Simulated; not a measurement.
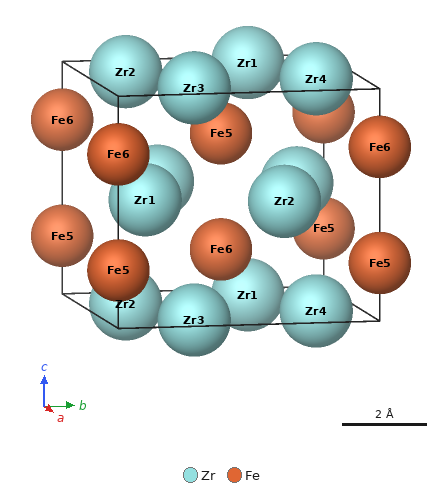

Fig. 1: The input geometry (spheres-only view of the cell 2 times as large as that of the calculation, set on its symmetry axes, seen slightly off an axis; atoms are numbered from 1 in the order of the input).

# Single-point calculation of Zr2Fe

Zr2Fe (6 atoms in the cell), computed with DFT PBE, scalar-relativistic, plane waves, PAW, spin-polarised.

The structure derives from an entry of the Crystallography Open Database. It belongs to a series of runs on one base structure; here: held moment: 0.0 μB a cell. Figures and captions count atoms from 1; the log counts them from 0 in places.

## The program's output
```
Warning: output.stress: scf.convergence.dr2_threshold = 1e-7 eV (the SCF's general default) is looser than the 6e-10 eV advised for a printed stress (1e-10 eV for each atom of the cell: 6). What an SCF threshold leaves in a stress goes as its square root, and in the free energy as the threshold itself, and one threshold admits the most on a small cell: of the crystals measured, under no hybrid functional and no lock of the moments, on runs that ended without the residual-converged pass, on stresses that held no estimate of that error, the worst erred by over 100 MPa in a component at 1e-7 eV an atom and by under 5 at 1e-10. Set scf.convergence.dr2_threshold to 6e-10 eV or tighter. The threshold is an SCF's pass mark: one that does not reach it within its budget of iterations ends unconverged, or closes short of it on a stop that the run arms, and scf.convergence.dr2_threshold's page says what that costs each kind of run
Engine: dft, aarch64-unknown-linux-gnu
Pseudopotentials: kind: paw
Pseudopotential: Zr, paw, valence charge 12, recommended cutoff 420 eV (normal), Zr.paw
Pseudopotential: Fe, paw, valence charge 16, recommended cutoff 420 eV (normal), Fe.paw
Functional definition: PBE
  parameter kappa = 0.804
  parameter beta = 0.06672455060314922
  exchange = pbe_x(kappa = kappa, mu = beta*pi^2/3)
  correlation = pbe_c(beta = beta)
Crystal: 6 atoms, lattice volume = 114.069 Å³
Basis set: ecut = 420 eV, 2217 PW (Γ), exchange–correlation on 72×72×72 points (8 copies of the dense FFT grid, shifted against one another)
Bands: 48, of which v1, the nominal top of the filled ones, is band 40 counted from 1 (39 counted from 0)
Symmetry: 16 space group operations
Space group: I4/mcm (ITA 140), of the structure as read, at distance tolerance 4.8e-5 Å
k-points: 59 of 512
Non-local potential: Zr, projectors of the file, l = 0: 3, l = 1: 2, l = 2: 2, l = 3: 2
Non-local potential: Fe, projectors of the file, l = 0: 3, l = 1: 2, l = 2: 3, l = 3: 1
PAW form: soft (Blöchl's): semilocal exchange-correlation on the pseudo side does not see the compensation charge
PAW one-centre angular grid: Zr, 590 points (default); XC on 64 Gauss nodes
PAW one-centre angular grid: Fe, 590 points (default); XC on 64 Gauss nodes
Initial density: superposition of atomic densities (chi_scale 0.1, normalization cell, long waves kept (reshape's long-wave potential 0.00 eV rms))
Initial wavefunctions: pseudopotential atomic-orbital guess
Functional: x = pbe(κ = 0.804, μ = 0.2195149727645171), c = pbe(β = 0.06672455060314922)
SCF iter   1: F=—  HF=-25698.990805 eV  |F-HF|=—  |Δ(HF+E_count)|=         —  Δρ=7.90e-2 (↑7.90e-2 ↓7.90e-2)  dr2=2.45e1  dr2_m=0.00e0  M=0.000 μB ∫|m|=0.000 μB  β_m=0.30  ethr=3.10e-3  ⟨swp⟩=4.8  Hψ=9283  notcnv=0
preconditioner: auto → Kerker (q_TF=auto, 2.572 Å⁻¹)  [metal: Δε(μ)=0.012 eV  Ē_g=2.938 eV  σ=0.100 eV  W_gap=0.07  n_scr=34 (ndim 8)  ℏωp=19.7 eV  f_vac=0.000  D(μ)=7.43/eV (n_scr^D=70)]
spin=Collinear: Kerker preconditioning applied to the charge; magnetization (m = ρ↑ − ρ↓) channel mixes plain (no charge-response kernel on spin).
SCF iter   2: F=—  HF=-25701.400332 eV  |F-HF|=—  |Δ(HF+E_count)|=    2.41e0  Δρ=1.09e-1 (↑1.09e-1 ↓1.09e-1)  dr2=6.63e1  dr2_m=0.00e0  M=0.000 μB ∫|m|=0.000 μB  β_m=0.19  ethr=3.10e-3  ⟨swp⟩=3.6  Hψ=7112  notcnv=0  defer=73  recentre
SCF iter   3: F=—  HF=-25697.610753 eV  |F-HF|=—  |Δ(HF+E_count)|=    3.79e0  Δρ=1.52e-2 (↑1.52e-2 ↓1.52e-2)  dr2=1.64e0  dr2_m=0.00e0  M=0.000 μB ∫|m|=0.000 μB  β_m=0.61  ethr=3.10e-3  ⟨swp⟩=3.0  Hψ=6213  notcnv=0  defer=75
SCF iter   4: F=—  HF=-25697.221798 eV  |F-HF|=—  |Δ(HF+E_count)|=   3.89e-1  Δρ=1.40e-2 (↑1.40e-2 ↓1.40e-2)  dr2=1.43e0  dr2_m=0.00e0  M=0.000 μB ∫|m|=0.000 μB  β_m=0.62  ethr=2.05e-3  ⟨swp⟩=2.0  Hψ=4421  notcnv=0  defer=80
SCF iter   5: F=—  HF=-25697.140970 eV  |F-HF|=—  |Δ(HF+E_count)|=   8.08e-2  Δρ=5.98e-3 (↑5.98e-3 ↓5.98e-3)  dr2=2.27e-1  dr2_m=0.00e0  M=0.000 μB ∫|m|=0.000 μB  β_m=0.81  ethr=1.79e-3  ⟨swp⟩=2.3  Hψ=3693  notcnv=0  defer=77
SCF iter   6: F=—  HF=-25697.133896 eV  |F-HF|=—  |Δ(HF+E_count)|=   7.07e-3  Δρ=2.40e-3 (↑2.40e-3 ↓2.40e-3)  dr2=2.04e-2  dr2_m=0.00e0  M=0.000 μB ∫|m|=0.000 μB  β_m=0.81  ethr=2.84e-4  ⟨swp⟩=1.8  Hψ=2984  notcnv=0  defer=76
SCF iter   7: F=—  HF=-25697.132846 eV  |F-HF|=—  |Δ(HF+E_count)|=   1.05e-3  Δρ=9.25e-4 (↑9.25e-4 ↓9.25e-4)  dr2=2.70e-3  dr2_m=0.00e0  M=0.000 μB ∫|m|=0.000 μB  β_m=0.91  ethr=2.55e-5  ⟨swp⟩=1.0  Hψ=2795  notcnv=0  defer=76
SCF iter   8: F=—  HF=-25697.132663 eV  |F-HF|=—  |Δ(HF+E_count)|=   1.83e-4  Δρ=3.44e-4 (↑3.44e-4 ↓3.44e-4)  dr2=8.69e-4  dr2_m=0.00e0  M=0.000 μB ∫|m|=0.000 μB  β_m=0.78  ethr=3.38e-6  ⟨swp⟩=2.0  Hψ=3303  notcnv=0  defer=76
SCF iter   9: F=—  HF=-25697.132644 eV  |F-HF|=—  |Δ(HF+E_count)|=   1.94e-5  Δρ=3.01e-4 (↑3.01e-4 ↓3.01e-4)  dr2=6.34e-4  dr2_m=0.00e0  M=0.000 μB ∫|m|=0.000 μB  β_m=0.76  ethr=1.09e-6  ⟨swp⟩=1.0  Hψ=2756  notcnv=0  defer=76
SCF iter  10: F=—  HF=-25697.132615 eV  |F-HF|=—  |Δ(HF+E_count)|=   2.95e-5  Δρ=3.79e-5 (↑3.79e-5 ↓3.79e-5)  dr2=1.11e-5  dr2_m=0.00e0  M=0.000 μB ∫|m|=0.000 μB  β_m=0.74  ethr=7.93e-7  ⟨swp⟩=1.0  Hψ=2757  notcnv=0  defer=76
SCF iter  11: F=—  HF=-25697.132620 eV  |F-HF|=—  |Δ(HF+E_count)|=   5.39e-6  Δρ=1.26e-5 (↑1.26e-5 ↓1.26e-5)  dr2=6.71e-7  dr2_m=0.00e0  M=0.000 μB ∫|m|=0.000 μB  β_m=0.87  ethr=1.39e-8  ⟨swp⟩=1.4  Hψ=2863  notcnv=0  defer=76
SCF iter  12: F=-25697.132620 eV  HF=-25697.132620 eV  |F-HF|=8.51e-10  |Δ(HF+E_count)|=   9.83e-9  Δρ=7.47e-7 (↑7.47e-7 ↓7.47e-7)  dr2=2.08e-9  dr2_m=0.00e0  M=0.000 μB ∫|m|=0.000 μB  ethr=1.25e-10  ⟨swp⟩=7.5  Hψ=9400  notcnv=0
SCF 1 converged in 12 iterations: F = -25697.132620 eV  dr2 = 2.08e-9
  greatest PAW one-centre occupation: 1.000 electrons in one spin orbital (limit 2), on the Fe atom at site 5 (counted from 0), in its partial waves of l = 0
```

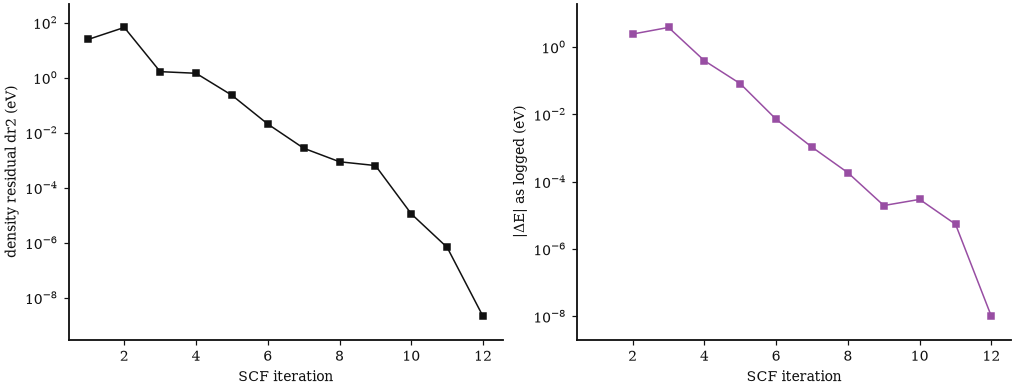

Fig. 2: Convergence of the self-consistent field: density residual dr2 and size of the energy change against the SCF iteration. The residual comes down, with one marked jump up, by a factor of about 2.5, at step 2.

```
SCF converged after 12 iterations
Stability checked in part: among states of this total moment the steps that led to this state did not find it unstable. No probe was made; neither looks for a lower state of another moment (fixed_total_moment; see scf.lower_state_search)
Magnetization: 0.0000 μB (40.0000 up, 40.0000 down)
Absolute magnetization: 0.0000 μB (∫|ρ↑−ρ↓|)
Spin contamination: 0.0000 ħ² per cell (⟨S²⟩ above its minimum at these occupations)
Per-site moments (μB) at R_I (Å): [(0.0, 1.1326241479105024), (0.0, 1.1326241479105026), (0.0, 1.1326241479105024), (0.0, 1.1326241479105028), (0.0, 1.1326241479105024), (0.0, 1.1326241479105024)]
Free energy (F): -25697.132620 eV
Harris-Foulkes:  -25697.132620 eV  (|F-HF|=8.51e-10)
Internal energy: -25697.094373 eV  (E = F + TS)
E sigma→0 (E₀):  -25697.113497 eV
Entropy (-TS):   -0.038247 eV (-6.374 meV/atom)
Fermi energy:    14.878207 (↑ 14.878207, ↓ 14.878207) eV
--- Per-component energies (eV) ---
  E_band       = -862.164392
  E_kinetic    = 2041.621364
  E_local      = -8188.510789  (includes V_loc(G=0)·N_el)
  E_nonlocal   = 751.154324
  E_hartree    = 3261.298438
  E_xc         = -883.854021
  E_vxc        = -1069.206179  (∫ρ·V_xc dr)
  E_paw        = -14547.540179  (= ΣΔE_a)
  E_vpaw       = -919.822482  (= ΣTr[D̂ρ^β])
  E_aug_tail   = 0.001756  (compensation charges beyond the density's cutoff)
  E_ewald      = -8131.265266
  E_smearing   = -0.038247  (= −TS)
  E_closure    = 0.000000  (closes the sum)
  Σ components = -25697.132620   (vs F -25697.132620, Δ=0.00e0)
--- Forces (eV/Å), atoms counted from 1 ---
  atom   1  Zr     0.29777730     0.29777730     0.00000000
  atom   2  Zr    -0.29777730     0.29777730     0.00000000
  atom   3  Zr    -0.29777730    -0.29777730     0.00000000
  atom   4  Zr     0.29777730    -0.29777730     0.00000000
  atom   5  Fe     0.00000000    -0.00000000     0.00000000
  atom   6  Fe     0.00000000     0.00000000     0.00000000
  max |Σ_I F_I| component: 1.53e-16 eV/Å
--- Stress (GPa, compression-positive) ---
       -4.163882       0.000000      -0.000000
        0.000000      -4.163882       0.000000
        0.000000       0.000000      -0.880331
  P = ⅓ Tr σ = -3.0694 GPa (-30.694 kbar)
--- Band table (eV; the first three rows and the last of 118) ---
  k-point 0 ↑: bands = ["-71.5244", "-71.5179", "-37.6406", "-37.6406", "-37.6327", "-37.6327", "-37.5665", "-37.4887", "-33.6176", "-33.5351", "-33.4805", "-33.4805", "-11.9624", "-11.8271", "-11.8271", "-11.7287", "-11.7202", "-11.7202", "-11.6107", "-11.4461", "-11.3722", "-11.3295", "-11.3295", "-11.2937", "8.7914", "11.6169", "11.9189", "12.4355", "12.4355", "12.7659", "13.0888", "13.5287", "13.5988", "14.0929", "14.2090", "14.2090", "14.4769", "14.4769", "14.9659", "15.5618", "15.5618", "15.5993", "15.5993", "15.6596", "15.8699", "16.1600", "16.4231", "16.6579"]
  k-point 1 ↑: bands = ["-71.5244", "-71.5179", "-37.6411", "-37.6406", "-37.6327", "-37.6326", "-37.5666", "-37.4887", "-33.6128", "-33.5360", "-33.4837", "-33.4803", "-11.9489", "-11.8368", "-11.8285", "-11.7932", "-11.7163", "-11.6409", "-11.5947", "-11.4338", "-11.3991", "-11.3622", "-11.3233", "-11.2959", "8.9502", "11.6956", "11.8143", "12.5279", "12.5458", "12.8164", "12.9870", "13.3241", "13.5165", "14.1082", "14.2314", "14.3063", "14.3727", "14.7721", "14.8688", "15.2213", "15.4078", "15.4238", "15.5282", "15.6734", "16.0224", "16.1852", "16.4364", "16.8302"]
  k-point 2 ↑: bands = ["-71.5244", "-71.5179", "-37.6420", "-37.6405", "-37.6327", "-37.6325", "-37.5669", "-37.4887", "-33.5997", "-33.5385", "-33.4928", "-33.4798", "-11.9068", "-11.8583", "-11.8361", "-11.8319", "-11.6992", "-11.5652", "-11.5578", "-11.4526", "-11.4472", "-11.4040", "-11.3263", "-11.3032", "9.4013", "11.6854", "11.9041", "12.6533", "12.6827", "12.7397", "12.9712", "12.9777", "13.5013", "13.9552", "14.2430", "14.2857", "14.5346", "14.6027", "14.7604", "15.0717", "15.1655", "15.2691", "15.4550", "15.5276", "15.9842", "16.2228", "16.5075", "17.2375"]
  k-point 58 ↓: bands = ["-71.5244", "-71.5180", "-37.6432", "-37.6432", "-37.6324", "-37.6324", "-37.5684", "-37.4887", "-33.5395", "-33.5395", "-33.5257", "-33.4975", "-12.0178", "-11.9712", "-11.7942", "-11.7239", "-11.6649", "-11.6649", "-11.5779", "-11.3896", "-11.3896", "-11.3668", "-11.3325", "-11.3325", "11.8350", "12.0287", "12.0617", "12.0617", "12.3886", "13.2764", "13.2809", "13.2809", "13.3460", "13.4712", "13.5373", "13.7988", "13.7988", "14.0138", "14.5988", "14.8907", "14.9081", "15.0291", "15.0291", "16.4980", "16.4980", "16.7751", "16.7845", "16.8732"]
```

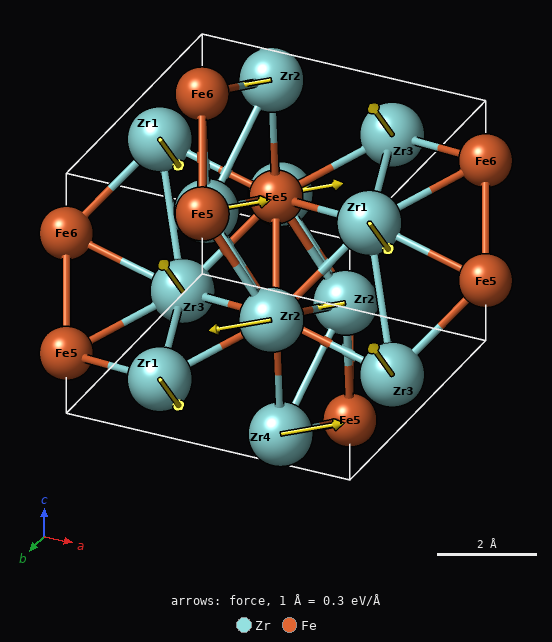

Fig. 3: Forces on the atoms as yellow arrows (ball-and-stick view of the cell 2 times as large as that of the calculation, set on its symmetry axes, seen at an oblique angle; atoms are numbered from 1 in the order of the input). The largest act on all 4 Zr atoms (0.42 eV/Å). The geometry is not a stationary point of this energy.

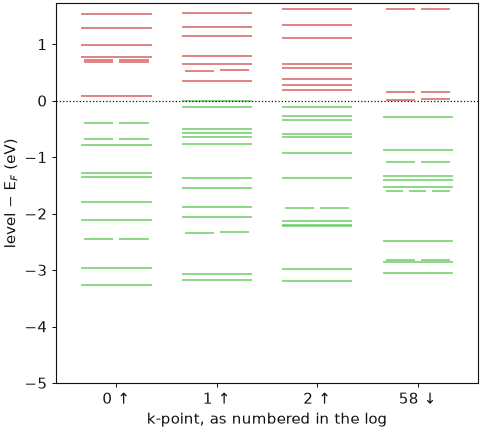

Fig. 4: Kohn–Sham levels near the Fermi level (dotted) at the few k-points that the log prints; levels within 0.02 eV of each other stand side by side. The system is metallic on the full mesh.

This output came from the following input.

## The input
```yaml
crystal:
  lattice:
    - [-3.1925, 3.1925, 2.798]
    - [3.1925, -3.1925, 2.798]
    - [3.1925, 3.1925, -2.798]
  atoms:
    - { symbol: Zr, position: [0.6728, 0.1728, 0.8456] }
    - { symbol: Zr, position: [0.1728, 0.3272, 0.5] }
    - { symbol: Zr, position: [0.3272, 0.8272, 0.1544] }
    - { symbol: Zr, position: [0.8272, 0.6728, 0.5] }
    - { symbol: Fe, position: [0.25, 0.25, 0.0] }
    - { symbol: Fe, position: [0.75, 0.75, 0.0] }
basis:
  ecutwfc: 420
kpoints:
  mp_grid: { grid: [8, 8, 8] }
hamiltonian:
  xc: pbe
scf:
  occupations: { method: gaussian, width: 0.1 }
  lower_state_search: "off"
output:
  forces: true
  stress: true
  eigenvalues: true
magnetization:
  spin_polarized: true
  initial_magnetization: 0.0
  spin_locking: { lock_magnetization: hard }
```

Launched with:
```bash
dft run input.yaml --threads 1 --pin off --max-ram 2560MiB --backend cpu --events-out ev --progress --plain --runs-dir out
```

## Results in brief

| quantity | value |
| --- | --- |
| outcome | converged |
| space group (tolerance 0.01 Å) | I4/mcm (140) |
| electrons treated | 80 |
| free energy | −25697.1326 eV |
| Fermi energy | 14.878 eV |
| gap on the k-point mesh | none (metallic) |
| net moment of the cell | 0.00 μB |
| integrated absolute moment | 0.00 μB |
| pressure | −3.07 GPa |
| largest force (length of the vector) | 0.421 eV/Å |
| hardware | 1 thread of Arm Neoverse V2, 24 GiB of memory available, shared host |
| wall time | 21 s |
| peak memory | 0.66 GiB |

The program warns: the SCF threshold is looser than advised for the printed stress.
